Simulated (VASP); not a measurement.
# Counting the atoms in a cell of Ta

Tantalum (Ta) (space group Im3̄m, No. 229); a = 3.308 Å. The picture shows the structure after relaxing cell and atoms with r²SCAN in VASP.

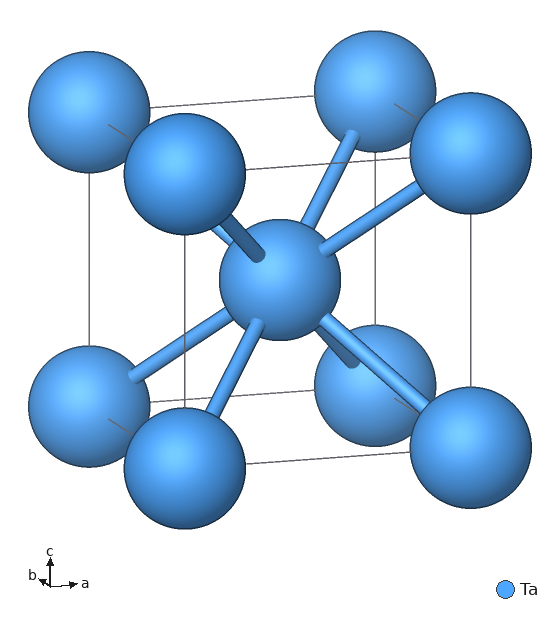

The picture shows more atoms than one cell owns: a corner is shared by eight cells, an edge by four and a face by two. That gives:

| element | place | drawn | share of each | atoms |
| --- | --- | --- | --- | --- |
| Ta | at a corner | 8 | 1/8 | 1 |
| Ta | inside | 1 | 1 | 1 |

So the cell holds 2 Ta.

Its volume is 36.20 Å³ and the atoms in it weigh 361.90 u, so the density is 361.90 × 1.6605 / 36.20 = 16.60 g/cm³.

Cost of the run (VASP, cell relaxation, r2SCAN, Ta, 1 atom, k-mesh 18×18×18, cutoff 450 eV): 65 s of wall time on 4 MPI ranks of Intel Xeon Platinum 8259CL at 2.50GHz (Skylake/Cascade Lake), shared host.
